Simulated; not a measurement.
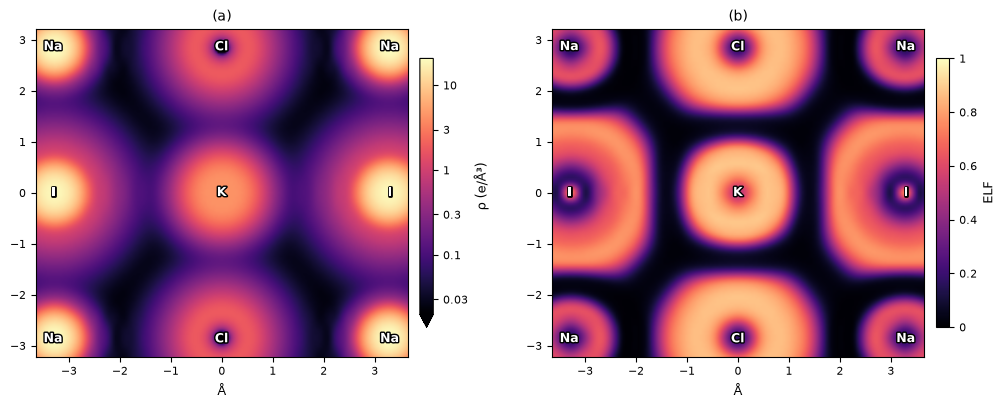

Figure. KNaICl. (a) valence pseudo-density; (b) electron localisation function on the (11̄0) plane of the conventional cell.

Space group P4/mmm; a structure from a database of computed crystals, not necessarily the ambient phase; computed pressure about 4 GPa in this cell.

These are results of an electronic-structure code, DFT LDA, scalar-relativistic, plane waves, PAW, not measurements.

Core electrons are frozen (PAW), and the valence fields are smoothed inside the atomic spheres.

Interpret the plot.

- Atoms in the plane: K, Na, I and Cl.
- K–Cl (2.86 Å): ρ at the midpoint is about 0.16 e/Å³; the ELF peaks at about 0.90 in the valence shell of Cl, 0.8 Å from its nucleus, and drops to about 0.05 between the two atoms (an ionic contact with no shared pair).
- Na–I (2.86 Å): the density is about 0.22 e/Å³ at the midpoint; the ELF peaks at about 0.75 in the valence shell of I, 1.3 Å from its nucleus, and falls to about 0.05 next to Na: a closed-shell, largely ionic contact.
- K–I (3.30 Å): the density is about 0.12 e/Å³ at the midpoint, with its minimum of 0.1 e/Å³ about 1.4 Å from K; the ELF peaks at about 0.75 in the valence shell of I, 1.3 Å from its nucleus, and drops to about 0.05 between the two atoms (an ionic contact with no shared pair).
- Na–Cl (3.30 Å): ρ at the midpoint is about 0.06 e/Å³, with its minimum of 0.03 e/Å³ about 1.2 Å from Na; the ELF is about 0.30 at the midpoint; a largely ionic contact.
- Between the atoms the lowest density in this plane is 0.02 e/Å³.
- The features right at K and Na lie inside the PAW spheres, where the map follows smoothed inner orbitals and isn't to be read closely.

Run time: the LDA single point behind this (4 atoms in its input) needed 17 s of wall time on one thread of Arm Neoverse N1, with a peak memory of 0.39 GiB. The command was `dft run input.yaml --threads 1 --pin off --max-ram 2048MiB --backend cpu --events-out ev --progress --plain --runs-dir out`. The host was shared, so the time is rough. The program was a development build.
